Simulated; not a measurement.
# Geometry relaxation, with input and output: SiO₂ (part 1 of 2)

System: SiO₂ (6 atoms in the cell).
Method: DFT PBE, scalar-relativistic, plane waves, PAW, no spin polarisation.

The structure was made by swapping elements on the sites of another compound; it need not be a known phase. It belongs to a series of runs on one base structure; here: Sn -> Si on all its sites, cell and atoms relaxed. Figures and captions count atoms from 1; the log counts them from 0 in places.

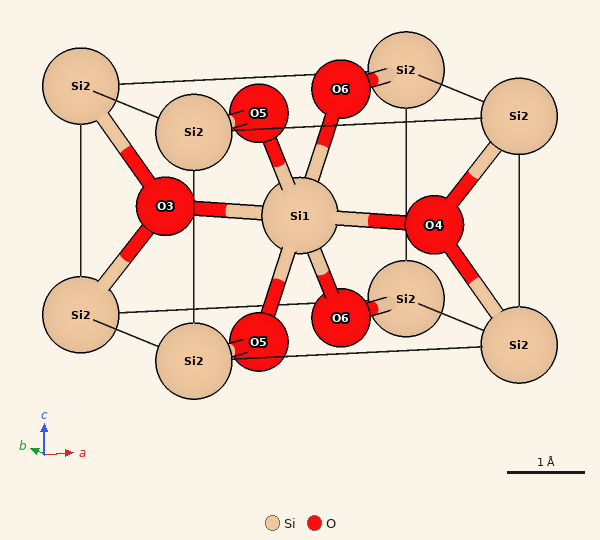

*The starting structure (ball-and-stick view of the cell of the calculation, seen slightly off an axis; atoms are numbered from 1 in the order of the input).*

Near neighbours in the crystal (not all of them lie inside the picture): Si has 6 O at 1.95 to 1.96 Å; O has 3 Si at 1.95 to 1.96 Å.

**The input**
```yaml
crystal:
  lattice:
    - [4.5120638916, 0.0, 0.0]
    - [0.0, 4.5120638916, 0.0]
    - [0.0, 0.0, 3.0267606648]
  atoms:
    - { symbol: Si, position: [0.5, 0.5, 0.5] }
    - { symbol: Si, position: [0.0, 0.0, 0.0] }
    - { symbol: O, position: [0.1934234767, 0.8065765233, 0.5] }
    - { symbol: O, position: [0.8065765233, 0.1934234767, 0.5] }
    - { symbol: O, position: [0.3065765233, 0.3065765233, 0.0] }
    - { symbol: O, position: [0.6934234767, 0.6934234767, 0.0] }
basis:
  ecutwfc: 420
kpoints:
  mp_grid: { grid: [4, 4, 6] }
hamiltonian:
  xc: pbe
scf:
  occupations: { method: gaussian, width: 0.1 }
output:
  forces: true
  stress: true
  eigenvalues: true
relax:
  adjacent_minimum: "off"
  f_tol: 0.05
  max_steps: 60
  cell: { stress_tol: 0.5 }
```

Hardware: 2 threads of Intel Xeon @ 2.70GHz, 189 GiB of memory available, shared host.

Command:
```bash
dft run input.yaml --threads 2 --pin off --max-ram 5120MiB --backend cpu --events-out ev --progress --plain --runs-dir out
```

**Output**
```
Engine: dft, x86_64-unknown-linux-gnu
Pseudopotentials: kind: paw
Pseudopotential: Si, paw, valence charge 4, recommended cutoff 420 eV (normal), Si.paw
Pseudopotential: O, paw, valence charge 6, recommended cutoff 420 eV (normal), O.paw
Functional definition: PBE
  parameter kappa = 0.804
  parameter beta = 0.06672455060314922
  exchange = pbe_x(kappa = kappa, mu = beta*pi^2/3)
  correlation = pbe_c(beta = beta)
Crystal: 6 atoms, lattice volume = 61.621 Å³
Basis set: ecut = 420 eV, 1195 PW (Γ), exchange–correlation on 64×64×48 points (8 copies of the dense FFT grid, shifted against one another)
Bands: 22, of which v1, the nominal top of the filled ones, is band 16 counted from 1 (15 counted from 0)
Symmetry: 16 space group operations
Space group: P42/mnm (ITA 136), of the structure as read, at distance tolerance 3.9e-5 Å
k-points: 24 of 96
Non-local potential: Si, projectors of the file, l = 0: 2, l = 1: 2, l = 2: 2
Non-local potential: O, projectors of the file, l = 0: 2, l = 1: 2, l = 2: 1
PAW form: soft (Blöchl's): semilocal exchange-correlation on the pseudo side does not see the compensation charge
PAW one-centre angular grid: Si, 110 points (default); XC on 64 Gauss nodes
PAW one-centre angular grid: O, 110 points (default); XC on 64 Gauss nodes
Initial density: superposition of atomic densities (neutral atoms: chi_scale 0, normalization atom), corrected by the library's trained network
Initial wavefunctions: pseudopotential atomic-orbital guess
Functional: x = pbe(κ = 0.804, μ = 0.2195149727645171), c = pbe(β = 0.06672455060314922)
SCF iter   1: F=—  HF=-3544.536381 eV  |F-HF|=—  |Δ(HF+E_count)|=         —  Δρ=2.19e-3  dr2=1.16e-3  ethr=1.77e-3  ⟨swp⟩=5.6  Hψ=2746  notcnv=0  defer=1
preconditioner: auto → none  [insulator: Δε(μ)=1.156 eV  Ē_g=14.764 eV  σ=0.100 eV  W_gap=1.00  n_scr=10 (ndim 8)  ℏωp=26.8 eV  f_vac=0.000  D(μ)=0.00/eV (n_scr^D=0)  ε∞_Penn≈4.3]
SCF iter   2: F=—  HF=-3544.537817 eV  |F-HF|=—  |Δ(HF+E_count)|=   1.44e-3  Δρ=9.94e-4  dr2=2.04e-4  ethr=3.64e-6  ⟨swp⟩=2.1  Hψ=1096  notcnv=0  defer=1
SCF iter   3: F=—  HF=-3544.538198 eV  |F-HF|=—  |Δ(HF+E_count)|=   3.81e-4  Δρ=1.51e-4  dr2=3.89e-6  ethr=6.36e-7  ⟨swp⟩=2.3  Hψ=854  notcnv=0  defer=1
SCF iter   4: F=—  HF=-3544.538216 eV  |F-HF|=—  |Δ(HF+E_count)|=   1.82e-5  Δρ=3.31e-5  dr2=1.77e-7  ethr=1.22e-8  ⟨swp⟩=2.2  Hψ=882  notcnv=0  defer=1
iter 5 did not close the SCF: its close was put off for the readings that it lacked (scf_convergence_deferred on its scf_iter line)
SCF iter   5: F=-3544.538216 eV  HF=-3544.538216 eV  |F-HF|=3.68e-9  |Δ(HF+E_count)|=   4.10e-7  Δρ=5.06e-6  dr2=8.23e-9  ethr=5.52e-10  ⟨swp⟩=2.0  Hψ=827  notcnv=0  defer=1
SCF iter   6: F=-3544.538216 eV  HF=-3544.538216 eV  |F-HF|=1.71e-10  |Δ(HF+E_count)|=   6.94e-9  Δρ=6.87e-7  dr2=1.14e-10  ethr=2.57e-11  ⟨swp⟩=5.8  Hψ=2220  notcnv=0
SCF 1 converged in 6 iterations: F = -3544.538216 eV  dr2 = 1.14e-10
  greatest PAW one-centre occupation: 0.856 electrons in one spin orbital (limit 2), on the O atom at site 5 (counted from 0), in its partial waves of l = 0
relax step   1: F+E_penalty+E_count = -3544.53821633 eV  Δ(F+E_penalty+E_count) = +0.000e0 eV  max|allowed force component| = 3.972e-1 eV/Å  Δτ_max = 0.0000 Å  P = -43.977 GPa  Ω = 61.621 Å³  (6 SCF iters, dr2 threshold 1.00e-7 eV, accepted)
Crystal: 6 atoms, lattice volume = 55.524 Å³
Basis set: ecut = 420 eV, 1073 PW (Γ), exchange–correlation on 64×64×48 points (8 copies of the dense FFT grid, shifted against one another)
Initial density: handed on by an earlier stage of this run
Initial wavefunctions: those handed on with the density
iter 1 solved again at ethr=5.62e-4 eV; its pass at ethr=3.10e-3 eV (dr2=1.80e-1 eV) is discarded
SCF iter   1: F=—  HF=-3546.173405 eV  |F-HF|=—  |Δ(HF+E_count)|=         —  Δρ=2.02e-2  dr2=1.83e-1  ethr=5.62e-4  ⟨swp⟩=1.0  Hψ=3097  notcnv=0
preconditioner: auto → none  [insulator: Δε(μ)=2.719 eV  Ē_g=16.303 eV  σ=0.100 eV  W_gap=1.00  n_scr=10 (ndim 8)  ℏωp=28.2 eV  f_vac=0.000  D(μ)=0.00/eV (n_scr^D=0)  ε∞_Penn≈4.0]
SCF iter   2: F=—  HF=-3546.121879 eV  |F-HF|=—  |Δ(HF+E_count)|=   5.15e-2  Δρ=4.54e-3  dr2=7.89e-3  ethr=5.62e-4  ⟨swp⟩=2.1  Hψ=945  notcnv=0
SCF iter   3: F=—  HF=-3546.121912 eV  |F-HF|=—  |Δ(HF+E_count)|=   3.33e-5  Δρ=1.75e-3  dr2=8.61e-4  ethr=2.46e-5  ⟨swp⟩=2.1  Hψ=915  notcnv=0
SCF iter   4: F=—  HF=-3546.122174 eV  |F-HF|=—  |Δ(HF+E_count)|=   2.61e-4  Δρ=1.10e-4  dr2=4.21e-6  ethr=2.69e-6  ⟨swp⟩=2.0  Hψ=912  notcnv=0
SCF iter   5: F=—  HF=-3546.122200 eV  |F-HF|=—  |Δ(HF+E_count)|=   2.67e-5  Δρ=1.77e-5  dr2=8.01e-8  ethr=1.32e-8  ⟨swp⟩=2.2  Hψ=856  notcnv=0
SCF iter   6: F=-3546.122200 eV  HF=-3546.122200 eV  |F-HF|=1.70e-9  |Δ(HF+E_count)|=   4.22e-8  Δρ=2.91e-6  dr2=2.57e-9  ethr=2.50e-10  ⟨swp⟩=2.3  Hψ=1834  notcnv=0
SCF 2 converged in 6 iterations: F = -3546.122200 eV  dr2 = 2.57e-9
relax step   2: F+E_penalty+E_count = -3546.12220032 eV  Δ(F+E_penalty+E_count) = -1.584e0 eV  max|allowed force component| = 4.835e-1 eV/Å  Δτ_max = 0.0094 Å  P = -31.793 GPa  Ω = 55.524 Å³  energy of the carried Pulay correction = +3.117e-2 eV  (6 SCF iters, dr2 threshold 6.00e-7 eV, accepted)
Crystal: 6 atoms, lattice volume = 49.453 Å³
Basis set: ecut = 420 eV, 961 PW (Γ), exchange–correlation on 64×64×48 points (8 copies of the dense FFT grid, shifted against one another)
iter 1 solved again at ethr=8.82e-4 eV; its pass at ethr=3.10e-3 eV (dr2=2.82e-1 eV) is discarded
SCF iter   1: F=—  HF=-3547.099522 eV  |F-HF|=—  |Δ(HF+E_count)|=         —  Δρ=2.71e-2  dr2=2.85e-1  ethr=8.82e-4  ⟨swp⟩=1.0  Hψ=3216  notcnv=0
preconditioner: auto → none  [insulator: Δε(μ)=4.694 eV  Ē_g=18.052 eV  σ=0.100 eV  W_gap=1.00  n_scr=10 (ndim 8)  ℏωp=29.9 eV  f_vac=0.000  D(μ)=0.00/eV (n_scr^D=0)  ε∞_Penn≈3.7]
SCF iter   2: F=—  HF=-3547.013136 eV  |F-HF|=—  |Δ(HF+E_count)|=   8.64e-2  Δρ=1.00e-2  dr2=2.69e-2  ethr=8.82e-4  ⟨swp⟩=2.1  Hψ=1003  notcnv=0
SCF iter   3: F=—  HF=-3547.005714 eV  |F-HF|=—  |Δ(HF+E_count)|=   7.42e-3  Δρ=3.37e-3  dr2=3.14e-3  ethr=8.40e-5  ⟨swp⟩=2.0  Hψ=882  notcnv=0
SCF iter   4: F=—  HF=-3547.005567 eV  |F-HF|=—  |Δ(HF+E_count)|=   1.47e-4  Δρ=9.09e-4  dr2=2.03e-4  ethr=9.81e-6  ⟨swp⟩=2.0  Hψ=918  notcnv=0
SCF iter   5: F=—  HF=-3547.005608 eV  |F-HF|=—  |Δ(HF+E_count)|=   4.00e-5  Δρ=1.19e-4  dr2=2.97e-6  ethr=6.35e-7  ⟨swp⟩=2.0  Hψ=909  notcnv=0
SCF iter   6: F=-3547.005610 eV  HF=-3547.005610 eV  |F-HF|=3.65e-8  |Δ(HF+E_count)|=   2.81e-6  Δρ=9.56e-6  dr2=1.75e-8  ethr=1.87e-9  ⟨swp⟩=6.6  Hψ=2500  notcnv=0
SCF 3 converged in 6 iterations: F = -3547.005610 eV  dr2 = 1.75e-8
  greatest PAW one-centre occupation: 0.859 electrons in one spin orbital (limit 2), on the O atom at site 5 (counted from 0), in its partial waves of l = 0
relax step   3: F+E_penalty+E_count = -3547.00561037 eV  Δ(F+E_penalty+E_count) = -8.834e-1 eV  max|allowed force component| = 6.406e-2 eV/Å  Δτ_max = 0.0182 Å  P = -5.878 GPa  Ω = 49.453 Å³  energy of the carried Pulay correction = +6.562e-2 eV  (6 SCF iters, dr2 threshold 6.00e-7 eV, accepted)
Crystal: 6 atoms, lattice volume = 48.316 Å³
Basis set: ecut = 420 eV, 945 PW (Γ), exchange–correlation on 64×64×48 points (8 copies of the dense FFT grid, shifted against one another)
iter 1 solved again at ethr=4.17e-5 eV; its pass at ethr=3.10e-3 eV (dr2=1.33e-2 eV) is discarded
SCF iter   1: F=—  HF=-3547.036761 eV  |F-HF|=—  |Δ(HF+E_count)|=         —  Δρ=7.03e-3  dr2=1.56e-2  ethr=4.17e-5  ⟨swp⟩=1.2  Hψ=3102  notcnv=0
preconditioner: auto → none  [insulator: Δε(μ)=5.062 eV  Ē_g=18.350 eV  σ=0.100 eV  W_gap=1.00  n_scr=10 (ndim 8)  ℏωp=30.2 eV  f_vac=0.000  D(μ)=0.00/eV (n_scr^D=0)  ε∞_Penn≈3.7]
SCF iter   2: F=—  HF=-3547.032449 eV  |F-HF|=—  |Δ(HF+E_count)|=   4.31e-3  Δρ=2.71e-3  dr2=1.67e-3  ethr=4.17e-5  ⟨swp⟩=2.0  Hψ=866  notcnv=0
SCF iter   3: F=—  HF=-3547.032018 eV  |F-HF|=—  |Δ(HF+E_count)|=   4.31e-4  Δρ=1.08e-3  dr2=2.43e-4  ethr=5.21e-6  ⟨swp⟩=2.0  Hψ=793  notcnv=0
SCF iter   4: F=—  HF=-3547.032004 eV  |F-HF|=—  |Δ(HF+E_count)|=   1.41e-5  Δρ=2.71e-4  dr2=1.53e-5  ethr=7.58e-7  ⟨swp⟩=2.0  Hψ=912  notcnv=0
SCF iter   5: F=-3547.032006 eV  HF=-3547.032006 eV  |F-HF|=4.26e-8  |Δ(HF+E_count)|=   1.36e-6  Δρ=3.38e-5  dr2=2.29e-7  ethr=1.87e-9  ⟨swp⟩=4.1  Hψ=2768  notcnv=0
SCF 4 converged in 5 iterations: F = -3547.032006 eV  dr2 = 2.29e-7
  greatest PAW one-centre occupation: 0.860 electrons in one spin orbital (limit 2), on the O atom at site 3 (counted from 0), in its partial waves of l = 0
relax step   4: F+E_penalty+E_count = -3547.03200563 eV  Δ(F+E_penalty+E_count) = -2.640e-2 eV  max|allowed force component| = 1.430e-1 eV/Å  Δτ_max = 0.0103 Å  P = +0.935 GPa  Ω = 48.316 Å³  energy of the carried Pulay correction = +7.249e-2 eV  (5 SCF iters, dr2 threshold 6.00e-7 eV, accepted)
Crystal: 6 atoms, lattice volume = 48.464 Å³
iter 1 solved again at ethr=3.16e-6 eV; its pass at ethr=3.10e-3 eV (dr2=1.01e-3 eV) is discarded
SCF iter   1: F=—  HF=-3547.039565 eV  |F-HF|=—  |Δ(HF+E_count)|=         —  Δρ=2.24e-3  dr2=1.01e-3  ethr=3.16e-6  ⟨swp⟩=2.0  Hψ=3137  notcnv=0
preconditioner: auto → none  [insulator: Δε(μ)=4.990 eV  Ē_g=18.265 eV  σ=0.100 eV  W_gap=1.00  n_scr=10 (ndim 8)  ℏωp=30.2 eV  f_vac=0.000  D(μ)=0.00/eV (n_scr^D=0)  ε∞_Penn≈3.7]
SCF iter   2: F=—  HF=-3547.039290 eV  |F-HF|=—  |Δ(HF+E_count)|=   2.75e-4  Δρ=9.33e-4  dr2=1.34e-4  ethr=3.14e-6  ⟨swp⟩=2.7  Hψ=949  notcnv=0
SCF iter   3: F=—  HF=-3547.039270 eV  |F-HF|=—  |Δ(HF+E_count)|=   2.04e-5  Δρ=3.50e-4  dr2=2.50e-5  ethr=4.20e-7  ⟨swp⟩=2.2  Hψ=838  notcnv=0
SCF iter   4: F=-3547.039266 eV  HF=-3547.039266 eV  |F-HF|=2.26e-7  |Δ(HF+E_count)|=   3.81e-6  Δρ=6.85e-5  dr2=5.11e-7  ethr=1.87e-9  ⟨swp⟩=5.1  Hψ=2869  notcnv=0
SCF 5 converged in 4 iterations: F = -3547.039266 eV  dr2 = 5.11e-7
  greatest PAW one-centre occupation: 0.860 electrons in one spin orbital (limit 2), on the O atom at site 5 (counted from 0), in its partial waves of l = 0
relax step   5: F+E_penalty+E_count = -3547.03926610 eV  Δ(F+E_penalty+E_count) = -7.260e-3 eV  max|allowed force component| = 2.272e-2 eV/Å  Δτ_max = 0.0064 Å  P = +0.068 GPa  Ω = 48.464 Å³  energy of the carried Pulay correction = +7.159e-2 eV  (4 SCF iters, dr2 threshold 6.00e-7 eV, accepted)
Basis set: ecut = 420 eV, 961 PW (Γ), exchange–correlation on 60×60×36 points (8 copies of the dense FFT grid, shifted against one another)
Initial wavefunctions: pseudopotential atomic-orbital guess (no wavefunctions were taken with the density)
iter 1 solved again at ethr=3.01e-7 eV; its pass at ethr=3.10e-3 eV (dr2=9.63e-5 eV) is discarded
SCF iter   1: F=—  HF=-3547.017702 eV  |F-HF|=—  |Δ(HF+E_count)|=         —  Δρ=1.07e-3  dr2=7.02e-5  ethr=3.01e-7  ⟨swp⟩=3.1  Hψ=4221  notcnv=0
preconditioner: auto → none  [insulator: Δε(μ)=4.993 eV  Ē_g=18.269 eV  σ=0.100 eV  W_gap=1.00  n_scr=10 (ndim 8)  ℏωp=30.2 eV  f_vac=0.000  D(μ)=0.00/eV (n_scr^D=0)  ε∞_Penn≈3.7]
SCF iter   2: F=—  HF=-3547.017796 eV  |F-HF|=—  |Δ(HF+E_count)|=   9.46e-5  Δρ=5.02e-4  dr2=1.90e-5  ethr=2.19e-7  ⟨swp⟩=2.1  Hψ=824  notcnv=0
SCF iter   3: F=—  HF=-3547.017833 eV  |F-HF|=—  |Δ(HF+E_count)|=   3.71e-5  Δρ=1.70e-4  dr2=4.47e-6  ethr=5.93e-8  ⟨swp⟩=2.0  Hψ=808  notcnv=0
SCF iter   4: F=—  HF=-3547.017833 eV  |F-HF|=—  |Δ(HF+E_count)|=   7.26e-7  Δρ=1.70e-5  dr2=3.57e-8  ethr=1.40e-8  ⟨swp⟩=2.0  Hψ=871  notcnv=0
SCF iter   5: F=-3547.017833 eV  HF=-3547.017833 eV  |F-HF|=6.89e-10  |Δ(HF+E_count)|=   4.95e-8  Δρ=1.85e-6  dr2=4.73e-10  ethr=1.87e-11  ⟨swp⟩=4.8  Hψ=1938  notcnv=0
SCF 6 converged in 5 iterations: F = -3547.017833 eV  dr2 = 4.73e-10
relax step   6: F+E_penalty+E_count = -3547.01783265 eV  Δ(F+E_penalty+E_count) = +2.143e-2 eV  max|allowed force component| = 2.058e-2 eV/Å  Δτ_max = 0.0000 Å  P = -0.887 GPa  Ω = 48.464 Å³  stress off target by 9.85e-1 GPa  SCF on the basis re-selected at this cell (its energy is not comparable with the rows above)  (5 SCF iters)
basis re-selected at this cell: Δ(F+E_penalty+E_count) = +2.143e-2 eV, ΔP = -0.955 GPa vs the last step (what re-selecting the basis moved, of the pressure what is left beyond the Pulay correction that the steps carried, after the strain that the cell walked since its last selection, with what the two solves' SCF thresholds leave and, on support functions, any second-order correction that the steps lacked; it is no measure of the basis error at this ecutwfc). The dense FFT grid was sized anew with the basis: this SCF ran on 30×30×18 points, the steps before it on 32×32×24, so part of this shift can come from that change (see relax.cell in the input reference). This SCF's stress stands 9.85e-1 GPa from its target on what of the cell is left free (relax.cell.stress_tol is 5.00e-1 GPa) and its largest allowed force component is 2.06e-2 eV/Å (relax.f_tol is 5.00e-2 eV/Å): not within both, so this SCF does not close the relaxation
Crystal: 6 atoms, lattice volume = 48.268 Å³
iter 1 solved again at ethr=1.48e-6 eV; its pass at ethr=3.10e-3 eV (dr2=4.73e-4 eV) is discarded
```
